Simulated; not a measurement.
# AlH4NSSi: single points with varied inputs, part 2 of 2

Gaussian basis; the settings change from run to run. The steps go on from the part before.

## 7. r2SCAN50/aug-cc-pVDZ

Options: D3(BJ) with three-body dispersion, high accuracy.

Input file in.yaml:

```yaml
crystal:
  periodic: [false, false, false]
  atoms:
    - {symbol: N, position_ang: [-1.066225, 1.872863, -0.302459]}
    - {symbol: Al, position_ang: [-0.232154, 0.335015, -0.182521]}
    - {symbol: Si, position_ang: [0.990466, -1.466682, 0.589312]}
    - {symbol: S, position_ang: [0.158978, -1.380928, -1.454563]}
    - {symbol: H, position_ang: [-1.128143, 2.548120, 0.441333]}
    - {symbol: H, position_ang: [-1.551792, 2.199683, -1.122084]}
    - {symbol: H, position_ang: [2.474796, -1.561223, 0.596757]}
    - {symbol: H, position_ang: [0.446274, -2.603948, 1.378426]}
basis:
  gaussian: {orbitals: aug-cc-pVDZ}
hamiltonian: {xc: {name: r2SCAN50}, dispersion: d3bjatm}
accuracy: high
```

The run is started by

```
> dft run in.yaml --threads 2 --pin off --events-out ev --progress --plain --max-ram 4352MiB
```

Standard output (excerpt; [...] marks lines left out):

```text
Functional definition: r2SCAN50
  name "r2SCAN50"
  cite "Bursch, Neugebauer, Ehlert & Grimme, J. Chem. Phys. 156, 134105 (2022) doi:10.1063/5.0086040"
  cite "Furness, Kaplan, Ning, Perdew & Sun, J. Phys. Chem. Lett. 11, 8208 (2020) doi:10.1021/acs.jpclett.0c02405"
  cite "Furness, Kaplan, Ning, Perdew & Sun, J. Phys. Chem. Lett. 11, 9248 (2020) doi:10.1021/acs.jpclett.0c03077"
  parent r2scan
[...]
2768 factors; integrals over basis functions are off by at most 3.6e-9 eV
[...]
mean field -26863.36436370 eV, -987.2104317235 hartree, gradient 6.2e-8 eV, S^2 0.000000; 0 other end points of the search recorded, 0 dependent functions left out
reference -26863.36436575 eV, -987.2104317990 hartree; 27, 27 occupied and 113, 113 virtual orbitals, 2768 factors
Total energy: -26863.43879677 eV, -987.2131670887 hartree
```

It took 24 s on 2 threads of Arm Neoverse V2, shared host; peak memory 0.74 GiB.

## 8. CAM-B3LYP/aug-cc-pVDZ

Options: D4 dispersion.

Edit in.yaml of step 7 so:

```diff
@@ -13,3 +13,3 @@
   gaussian: {orbitals: aug-cc-pVDZ}
-hamiltonian: {xc: {name: r2SCAN50}, dispersion: d3bjatm}
-accuracy: high
+hamiltonian: {xc: {name: CAM-B3LYP}, dispersion: d4}
+output: {forces: true}
```

Launched as before.

Standard output (excerpt; [...] marks lines left out):

```text
Functional definition: CAM-B3LYP
  name "CAM-B3LYP"
  cite "Yanai, Tew & Handy, Chem. Phys. Lett. 393, 51 (2004) doi:10.1016/j.cplett.2004.06.011"
  cite "Iikura, Tsuneda, Yanai & Hirao, J. Chem. Phys. 115, 3540 (2001) doi:10.1063/1.1383587"
  cite "Becke, Phys. Rev. A 38, 3098 (1988) doi:10.1103/PhysRevA.38.3098"
  cite "Lee, Yang & Parr, Phys. Rev. B 37, 785 (1988) doi:10.1103/PhysRevB.37.785"
  cite "Vosko, Wilk & Nusair, Can. J. Phys. 58, 1200 (1980) doi:10.1139/p80-159"
[...]
  # Exact exchange under (alpha + beta erf(omega r))/r, Becke's under what is left of 1/r.
[...]
1395 factors; integrals over basis functions are off by at most 8.8e-4 eV
621 factors; integrals over basis functions are off by at most 9.6e-6 eV
[...]
mean field -26866.84747305 eV, -987.3384336315 hartree, gradient 3.9e-5 eV, S^2 0.000000; 0 other end points of the search recorded, 0 dependent functions left out
[...]
reference -26866.84763101 eV, -987.3384394364 hartree; 27, 27 occupied and 113, 113 virtual orbitals, 1395 factors
Total energy: -26867.01962497 eV, -987.3447600976 hartree
Atom 0 at    -1.066225     1.872863    -0.302459 Å, force    -0.161544     0.292371    -0.023354 eV/Å
Atom 1 at    -0.232154     0.335015    -0.182521 Å, force     0.170159    -0.206952     0.163621 eV/Å
Atom 2 at     0.990466    -1.466682     0.589312 Å, force     0.165062    -0.038867     0.375549 eV/Å
Atom 3 at     0.158978    -1.380928    -1.454563 Å, force    -0.098109    -0.200702    -0.521766 eV/Å
Atom 4 at    -1.128143     2.548120     0.441333 Å, force    -0.007061     0.126303     0.148217 eV/Å
Atom 5 at    -1.551792     2.199683    -1.122084 Å, force    -0.089805     0.058232    -0.157811 eV/Å
Atom 6 at     2.474796    -1.561223     0.596757 Å, force     0.059104     0.009361    -0.010824 eV/Å
Atom 7 at     0.446274    -2.603948     1.378426 Å, force    -0.037806    -0.039745     0.026368 eV/Å
Dipole moment:    -0.191834     0.583511     0.283376 e Å
```

It took 6 s on 2 threads of Arm Neoverse V2, shared host; peak memory 0.46 GiB.

Largest force 0.568 eV/Å, dipole 3.25 D.

## 9. B97M-V/x2c-TZVPPall

This run has high accuracy, the search for lower states set to off.

Edit in.yaml of step 8 so:

```diff
@@ -12,4 +12,6 @@
 basis:
-  gaussian: {orbitals: aug-cc-pVDZ}
-hamiltonian: {xc: {name: CAM-B3LYP}, dispersion: d4}
+  gaussian: {orbitals: x2c-TZVPPall}
+hamiltonian: {xc: {name: B97M-V}}
+accuracy: high
+scf: {lower_state_search: off}
 output: {forces: true}
```

Launched as before.

Standard output (excerpt; [...] marks lines left out):

```text
Functional definition: B97M-V
  name "B97M-V"
  cite "Mardirossian & Head-Gordon, J. Chem. Phys. 142, 074111 (2015) doi:10.1063/1.4907719"
  cite "Becke, J. Chem. Phys. 107, 8554 (1997) doi:10.1063/1.475007"
  cite "Vydrov & Van Voorhis, J. Chem. Phys. 133, 244103 (2010) doi:10.1063/1.3521275"
  # Of w^i u^j: cxij and so on, Table III.
[...]
  gx(w, u) = cx00 + cx01*u + cx02*u^2 + (cx10 + cx11*u)*w
  gss(w, u) = css00 + css02*u^2 + css10*w + (css32*w^3 + css42*w^4)*u^2
  gos(w, u) = cos00 + cos01*u + cos03*u^3 + cos10*w + cos32*w^3*u^2
[...]
      + integral(e_c_pw_mod_opposite_spin*gos(b97_w_opposite, b97_u_opposite)) + vv10(b, c)
[...]
3581 factors; integrals over basis functions are off by at most 2.5e-8 eV
[...]
mean field -26920.50822177 eV, -989.3104297743 hartree, gradient 2.7e-8 eV, S^2 0.000000; 0 other end points of the search recorded, 0 dependent functions left out
[...]
Total energy: -26920.50822812 eV, -989.3104300074 hartree
Relativity: scalar
Atom 0 at    -1.066225     1.872863    -0.302459 Å, force    -0.018555     0.023455    -0.008926 eV/Å
Atom 1 at    -0.232154     0.335015    -0.182521 Å, force     0.023415    -0.046682    -0.003878 eV/Å
Atom 2 at     0.990466    -1.466682     0.589312 Å, force    -0.084855     0.113300    -0.070427 eV/Å
Atom 3 at     0.158978    -1.380928    -1.454563 Å, force     0.003102     0.061158     0.089752 eV/Å
Atom 4 at    -1.128143     2.548120     0.441333 Å, force    -0.024572    -0.120723    -0.226920 eV/Å
Atom 5 at    -1.551792     2.199683    -1.122084 Å, force     0.097770    -0.013049     0.233390 eV/Å
Atom 6 at     2.474796    -1.561223     0.596757 Å, force    -0.039508    -0.030329     0.009508 eV/Å
Atom 7 at     0.446274    -2.603948     1.378426 Å, force     0.043204     0.012870    -0.022498 eV/Å
Dipole moment:    -0.233737     0.597097     0.192547 e Å
Checks for a lower state left out: stability, starts, cluster_reference, orbital_swaps, neighbouring_geometries, increment
```

It took 50 s on 2 threads of Arm Neoverse V2, shared host; peak memory 0.86 GiB.

Largest force 0.258 eV/Å, dipole 3.22 D.

## 10. HSE06/x2c-TZVPPall

This run has unrestricted orbitals, a grid of angular degree 23, D3(BJ) dispersion.

Edit in.yaml of step 9 so:

```diff
@@ -12,6 +12,5 @@
 basis:
-  gaussian: {orbitals: x2c-TZVPPall}
-hamiltonian: {xc: {name: B97M-V}}
-accuracy: high
-scf: {lower_state_search: off}
+  gaussian: {orbitals: x2c-TZVPPall, final_grid: {core_spheres: 8, valence_spheres: 7, degree: 23}}
+magnetization: {spin_polarized: true, initial_magnetization: 0}
+hamiltonian: {xc: {name: HSE06}, dispersion: d3bj}
 output: {forces: true}
```

Launched as before.

Standard output (excerpt; [...] marks lines left out):

```text
Functional definition: HSE06
  name "HSE06"
  cite "Heyd, Scuseria & Ernzerhof, J. Chem. Phys. 118, 8207 (2003) doi:10.1063/1.1564060"
  cite "Krukau, Vydrov, Izmaylov & Scuseria, J. Chem. Phys. 125, 224106 (2006) doi:10.1063/1.2404663"
  cite "Heyd & Scuseria, J. Chem. Phys. 120, 7274 (2004) doi:10.1063/1.1668634"
  cite "Ernzerhof & Perdew, J. Chem. Phys. 109, 3313 (1998) doi:10.1063/1.476928"
  cite "Perdew, Burke & Ernzerhof, Phys. Rev. Lett. 77, 3865 (1996) doi:10.1103/PhysRevLett.77.3865"
  parent pbe
[...]
  # The whole range is PBE's own exchange, as in plane waves. The composition of these papers is wPBEh.
[...]
1286 factors; their error is unknown
106 factors; integrals over basis functions are off by at most 5.9e-7 eV
[...]
mean field -26915.02502309 eV, -989.1089259395 hartree, gradient 2.4e-5 eV, S^2 0.000000; 0 other end points of the search recorded, 0 dependent functions left out
[...]
reference -26915.02506740 eV, -989.1089275678 hartree; 27, 27 occupied and 186, 186 virtual orbitals, 1286 factors
Total energy: -26915.17617010 eV, -989.1144804897 hartree
Relativity: scalar
Atom 0 at    -1.066225     1.872863    -0.302459 Å, force    -0.005102     0.006389     0.002119 eV/Å
Atom 1 at    -0.232154     0.335015    -0.182521 Å, force     0.002235    -0.001064     0.001735 eV/Å
Atom 2 at     0.990466    -1.466682     0.589312 Å, force     0.008753    -0.001796     0.019159 eV/Å
Atom 3 at     0.158978    -1.380928    -1.454563 Å, force    -0.008060    -0.002092    -0.023425 eV/Å
Atom 4 at    -1.128143     2.548120     0.441333 Å, force    -0.006647    -0.008424    -0.030247 eV/Å
Atom 5 at    -1.551792     2.199683    -1.122084 Å, force     0.009737     0.004803     0.029334 eV/Å
Atom 6 at     2.474796    -1.561223     0.596757 Å, force    -0.007928    -0.003088     0.003603 eV/Å
Atom 7 at     0.446274    -2.603948     1.378426 Å, force     0.007012     0.005272    -0.002280 eV/Å
Dipole moment:    -0.211182     0.578213     0.225960 e Å
```

Wall time 8 s (2 threads of Arm Neoverse V2, shared host); peak memory 0.71 GiB.

Largest force 0.032 eV/Å, dipole 3.15 D, ⟨S²⟩ 0.000.

## 11. All runs side by side

| level | charge | multiplicity | geometry | functions | energy (eV) | time |
| --- | --- | --- | --- | --- | --- | --- |
| rPW86-PBE/def2-TZVPD | 0 | 1 | relaxed, point charge | 205 | -26897.286 | 7.5 s |
| r2SCAN0/STO-3G | 0 | 1 | relaxed | 36 | -26552.867 | 1.1 s |
| r2SCAN0/ANO-RCC-VTZP | 0 | 3 | relaxed | 188 | -26848.645 | 2.8 min |
| PBEsol/def2-TZVPD | 0 | 1 | relaxed | 205 | -26803.443 | 1.9 s |
| PBE-QIDH/aug-cc-pVDZ | 0 | 1 | relaxed | 140 | -26847.234 | 14 s |
| r2SCAN50/aug-cc-pVDZ | 0 | 1 | relaxed | 140 | -26863.439 | 24 s |
| CAM-B3LYP/aug-cc-pVDZ | 0 | 1 | relaxed | 140 | -26867.020 | 6 s |
| B97M-V/x2c-TZVPPall | 0 | 1 | relaxed | 213 | -26920.508 | 50 s |
| HSE06/x2c-TZVPPall | 0 | 1 | relaxed | 213 | -26915.176 | 8 s |

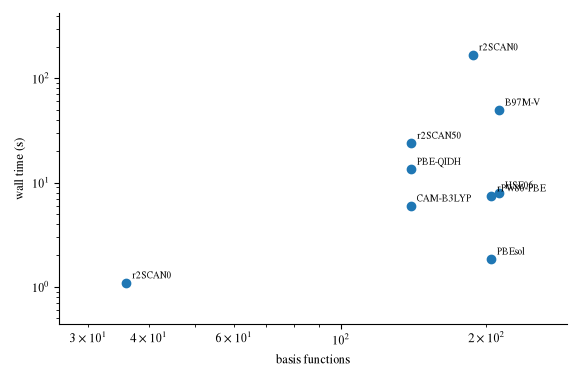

Wall time against the number of basis functions (shared host).

## 12. Summary of results

What follows sums up all 2 parts.

| quantity | value |
| --- | --- |
| runs | 9 |
| quickest | r2SCAN0/STO-3G, 1.1 s |
| slowest | r2SCAN0/ANO-RCC-VTZP, 2.8 min |
| spread of total energies, same state and geometry | 367.6 eV |
| dipole, same state and geometry | 3.01 to 3.25 D |

Run time spans a factor of 154, from r2SCAN0/STO-3G to r2SCAN0/ANO-RCC-VTZP. The jobs differ in tasks and options as well as level. The totals spread over 368 eV; they can't be compared across methods or bases. Some of these runs are scalar-relativistic and others not, which shifts the totals of all-electron atoms past neon by eV; core potentials, where a basis has them, take the core out of the total altogether. At the PBE0-D4/def2-TZVP geometry and in the same state, runs without warnings or point charges leave forces up to 0.61 eV/Å (PBE-QIDH/aug-cc-pVDZ). At that geometry and state the dipole changes by 8 % between the lowest and highest value.
